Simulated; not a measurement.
Single-point calculation, with input and output: Al₃Cu

Al₃Cu (P4/mmm, 4 atoms in the cell), computed with DFT, PBE, plane waves, PAW, Ueff = 2 eV on Cu d, no spin polarisation.

The structure derives from a Materials Project entry. Figures and captions count atoms from 1; the log counts them from 0 in places.

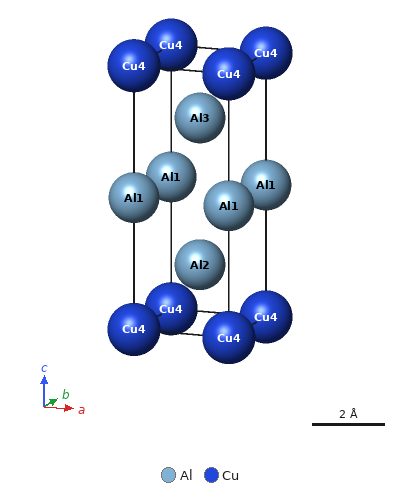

**Figure 1.** The input geometry (spheres-only view of the cell of the calculation, seen slightly off an axis; atoms are numbered from 1 in the order of the input).

Input
```yaml
crystal:
  lattice:
    - [2.8590383736, 0.0, 0.0]
    - [0.0, 2.8590383736, 0.0]
    - [0.0, 0.0, 7.5848982896]
  atoms:
    - { symbol: Al, position: [0.0, 0.0, 0.5] }
    - { symbol: Al, position: [0.5, 0.5, 0.2218272638] }
    - { symbol: Al, position: [0.5, 0.5, 0.7781727362] }
    - { symbol: Cu, position: [0.0, 0.0, 0.0] }
basis:
  ecutwfc: 420
kpoints:
  mp_grid: { grid: [18, 18, 8] }
hamiltonian:
  xc: pbe
  hubbard: { sites: [{ species: Cu, l: d, u_eff: 2.0 }], double_counting: amf }
scf:
  occupations: { method: gaussian, width: 0.001 }
output:
  forces: true
  eigenvalues: true
  stress: true
```

Run as:
```bash
dft run input.yaml --threads 1 --pin off --max-ram 2560MiB --backend cpu --events-out ev --progress --plain --runs-dir out
```

The program's output
```
Al: projections on atomic orbitals take those of the free atom [Ne] 3s2 3p1, of charge +0.00 (hamiltonian.pseudopotentials.projection_atoms); the dataset's partial waves leave at most 3.3e-8 of an orbital's norm unspanned inside its sphere
Cu: projections on atomic orbitals take those of the free atom [Ne] 3s2 3p6 3d10 4s1, of charge +0.00 (hamiltonian.pseudopotentials.projection_atoms); the dataset's partial waves leave at most 2.0e-6 of an orbital's norm unspanned inside its sphere
Engine: dft, aarch64-unknown-linux-gnu
Pseudopotentials: kind: paw
Pseudopotential: Al, paw, valence charge 3, recommended cutoff 420 eV (normal), Al.paw
Pseudopotential: Cu, paw, valence charge 19, recommended cutoff 420 eV (normal), Cu.paw
Functional definition: PBE
  parameter kappa = 0.804
  parameter beta = 0.06672455060314922
  exchange = pbe_x(kappa = kappa, mu = beta*pi^2/3)
  correlation = pbe_c(beta = beta)
Crystal: 4 atoms, lattice volume = 62.000 Å³
Basis set: ecut = 420 eV, 1221 PW (Γ), exchange–correlation on 40×40×108 points (8 copies of the dense FFT grid, shifted against one another)
Bands: 18, of which v1, the nominal top of the filled ones, is band 14 counted from 1 (13 counted from 0)
Symmetry: 16 space group operations
Space group: P4/mmm (ITA 123), of the structure as read, at distance tolerance 4.0e-5 Å
k-points: 275 of 2592
Non-local potential: Al, projectors of the file, l = 0: 2, l = 1: 2, l = 2: 1
Non-local potential: Cu, projectors of the file, l = 0: 3, l = 1: 2, l = 2: 3, l = 3: 1
PAW form: soft (Blöchl's): semilocal exchange-correlation on the pseudo side does not see the compensation charge
PAW one-centre angular grid: Al, 110 points (default); XC on 64 Gauss nodes
PAW one-centre angular grid: Cu, 590 points (default); XC on 64 Gauss nodes
Initial density: superposition of atomic densities (chi_scale 0.1, normalization cell, long waves of neutral atoms under a Hubbard term (reshape's long-wave potential 0.19 eV rms, cloud 2.53 Å wide))
Initial wavefunctions: pseudopotential atomic-orbital guess
Functional: x = pbe(κ = 0.804, μ = 0.2195149727645171), c = pbe(β = 0.06672455060314922)
SCF iter   1: F=—  HF=-8243.181505 eV  |F-HF|=—  |Δ(HF+E_count)|=         —  Δρ=3.93e-1  dr2=9.64e1  ethr=3.10e-3  ⟨swp⟩=6.5  Hψ=26814  notcnv=0
preconditioner: auto → none  [insulator: Δε(μ)=0.007 eV  Ē_g=5.781 eV  σ=0.001 eV  W_gap=0.94  n_scr=16 (ndim 8)  ℏωp=21.1 eV  f_vac=0.000  D(μ)=2.15/eV (n_scr^D=18)  ε∞_Penn≈14.3]
SCF iter   2: F=—  HF=-8327.852998 eV  |F-HF|=—  |Δ(HF+E_count)|=    8.47e1  Δρ=5.13e-1  dr2=4.03e2  ethr=3.10e-3  ⟨swp⟩=8.4  Hψ=30346  notcnv=0  defer=82  recentre
SCF iter   3: F=—  HF=-8241.292890 eV  |F-HF|=—  |Δ(HF+E_count)|=    8.66e1  Δρ=1.73e-1  dr2=1.16e1  ethr=3.10e-3  ⟨swp⟩=6.1  Hψ=22337  notcnv=0  defer=92
SCF iter   4: F=—  HF=-8239.374138 eV  |F-HF|=—  |Δ(HF+E_count)|=    1.92e0  Δρ=1.15e-1  dr2=6.96e0  ethr=3.10e-3  ⟨swp⟩=4.3  Hψ=13131  notcnv=0  defer=119
SCF iter   5: F=—  HF=-8238.066060 eV  |F-HF|=—  |Δ(HF+E_count)|=    1.31e0  Δρ=1.18e-2  dr2=1.24e-1  ethr=3.10e-3  ⟨swp⟩=3.4  Hψ=12405  notcnv=0  defer=120
SCF iter   6: F=—  HF=-8238.049091 eV  |F-HF|=—  |Δ(HF+E_count)|=   1.70e-2  Δρ=1.03e-2  dr2=4.42e-2  ethr=4.42e-4  ⟨swp⟩=3.3  Hψ=10626  notcnv=0  defer=111
SCF iter   7: F=—  HF=-8238.040602 eV  |F-HF|=—  |Δ(HF+E_count)|=   8.49e-3  Δρ=3.30e-3  dr2=4.85e-3  ethr=1.58e-4  ⟨swp⟩=3.5  Hψ=8553  notcnv=0  defer=115
SCF iter   8: F=—  HF=-8238.038971 eV  |F-HF|=—  |Δ(HF+E_count)|=   1.63e-3  Δρ=1.00e-3  dr2=3.11e-4  ethr=1.73e-5  ⟨swp⟩=3.2  Hψ=9024  notcnv=0  defer=117
SCF iter   9: F=—  HF=-8238.038946 eV  |F-HF|=—  |Δ(HF+E_count)|=   2.52e-5  Δρ=5.05e-4  dr2=1.60e-4  ethr=1.11e-6  ⟨swp⟩=4.1  Hψ=8769  notcnv=0  defer=116
SCF iter  10: F=—  HF=-8238.038929 eV  |F-HF|=—  |Δ(HF+E_count)|=   1.66e-5  Δρ=1.91e-4  dr2=2.61e-5  ethr=5.72e-7  ⟨swp⟩=2.4  Hψ=5968  notcnv=0  defer=111
SCF iter  11: F=—  HF=-8238.038926 eV  |F-HF|=—  |Δ(HF+E_count)|=   3.43e-6  Δρ=1.61e-5  dr2=1.48e-7  ethr=9.32e-8  ⟨swp⟩=3.3  Hψ=8019  notcnv=0  defer=114
SCF iter  12: F=-8238.038926 eV  HF=-8238.038926 eV  |F-HF|=1.22e-8  |Δ(HF+E_count)|=   7.85e-9  Δρ=5.87e-6  dr2=1.50e-8  ethr=3.57e-10  ⟨swp⟩=7.1  Hψ=21707  notcnv=0
the search or the solves at the SCF's close seem to have found levels that the self-consistency loop had missed (the run counts 5). By its estimate they hold under 1e-12 electrons; where the run keeps them, the occupations were computed again with them
SCF 1 converged in 12 iterations: F = -8238.038926 eV  dr2 = 1.50e-8
  greatest PAW one-centre occupation: 1.000 electrons in one spin orbital (limit 2), on the Cu atom at site 3 (counted from 0), in its partial waves of l = 0
```

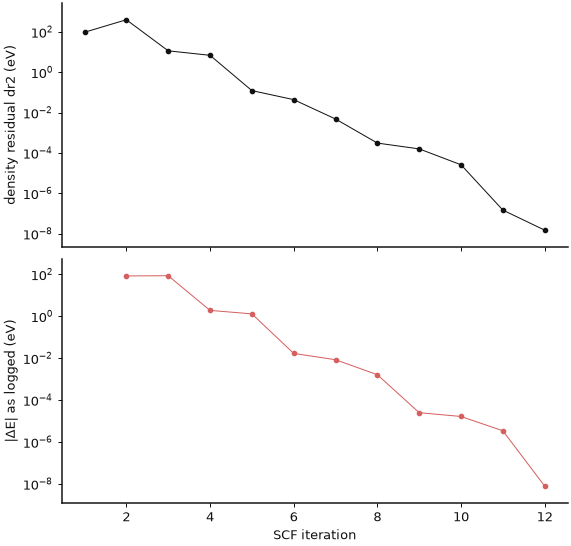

**Figure 2.** Convergence of the self-consistent field: density residual dr2 and size of the energy change against the SCF iteration. The residual comes down, with one marked jump up, by a factor of about 4, at step 2.

```
SCF converged after 12 iterations
Free energy (F): -8238.038926 eV
Harris-Foulkes:  -8238.038926 eV  (|F-HF|=1.22e-8)
Internal energy: -8238.038924 eV  (E = F + TS)
E sigma→0 (E₀):  -8238.038925 eV
Entropy (-TS):   -0.000001 eV (-0.000 meV/atom)
Fermi energy:    9.576565 eV
--- Per-component energies (eV) ---
  E_band       = -464.994702
  E_kinetic    = 367.188034
  E_local      = -7485.044349  (includes V_loc(G=0)·N_el)
  E_nonlocal   = 417.676096
  E_hartree    = 3448.300848
  E_xc         = -208.751443
  E_vxc        = -202.465848  (∫ρ·V_xc dr)
  E_hubbard    = -0.000860  (on-site DFT+U / exact-exchange correction)
  E_vhub       = -0.001720  (the Hubbard potential's part of the band-sum identity)
  E_paw        = -3062.655887  (= ΣΔE_a)
  E_vpaw       = -458.938006  (= ΣTr[D̂ρ^β])
  E_aug_tail   = 0.000253  (compensation charges beyond the density's cutoff)
  E_ewald      = -1714.751616
  E_smearing   = -0.000001  (= −TS)
  E_closure    = 0.000000  (closes the sum)
  Σ components = -8238.038926   (vs F -8238.038926, Δ=0.00e0)
DFT+U double counting: amf (around mean field; hamiltonian.hubbard.double_counting)
--- Forces (eV/Å), atoms counted from 1 ---
  atom   1  Al    -0.00000000     0.00000000     0.00000000
  atom   2  Al    -0.00000000     0.00000000     0.00396625
  atom   3  Al    -0.00000000     0.00000000    -0.00396625
  atom   4  Cu    -0.00000000     0.00000000     0.00000000
  max |Σ_I F_I| component: 7.59e-19 eV/Å
--- Stress (GPa, compression-positive) ---
       -3.567228       0.000000       0.000000
        0.000000      -3.567228       0.000000
        0.000000       0.000000       0.020518
  P = ⅓ Tr σ = -2.3713 GPa (-23.713 kbar)
--- Band table (eV; the first three rows and the last of 275) ---
  k-point 0: bands = ["-103.8727", "-61.2669", "-61.2112", "-61.2112", "-1.2346", "1.1792", "1.4754", "5.3376", "5.4569", "6.1625", "6.1625", "6.4841", "8.2106", "10.4293", "15.5922", "15.5922", "15.6773", "17.2636"]
  k-point 1: bands = ["-103.8727", "-61.2668", "-61.2112", "-61.2112", "-1.1940", "0.7209", "2.0016", "5.3376", "5.4226", "6.1625", "6.1625", "6.4841", "7.7730", "10.9688", "15.6314", "15.6314", "15.6782", "17.2409"]
  k-point 2: bands = ["-103.8727", "-61.2668", "-61.2112", "-61.2112", "-1.0724", "0.2134", "2.7086", "5.2815", "5.3377", "6.1625", "6.1625", "6.4841", "7.0355", "12.0475", "15.6804", "15.7486", "15.7486", "16.9920"]
  k-point 274: bands = ["-103.8711", "-61.2646", "-61.2242", "-61.2242", "4.4738", "5.1828", "5.1828", "5.9344", "6.8145", "7.7532", "7.7532", "7.9494", "7.9494", "8.8709", "8.9169", "10.1002", "10.7709", "12.8998"]
Occupation matrices written to [file]
```

Summary

```tsv
quantity	value
outcome	converged
space group (tolerance 0.01 Å)	P4/mmm (123)
electrons treated	28
free energy	−8238.0389 eV
Fermi energy	9.577 eV
gap on the k-point mesh	none (metallic)
pressure	−2.37 GPa
largest force (length of the vector)	0.004 eV/Å
hardware	1 thread of Arm Neoverse V2, 112 GiB of memory available, shared host
wall time	35 s
peak memory	0.72 GiB
```

Remarks

Settings chosen away from the usual ones: scf.occupations.width set to 0.001 (from 0.1); hamiltonian.hubbard set to {"sites": [{"species": "Cu", "l": "d", "u_eff": 2.0}], "double_counting": "amf"}.
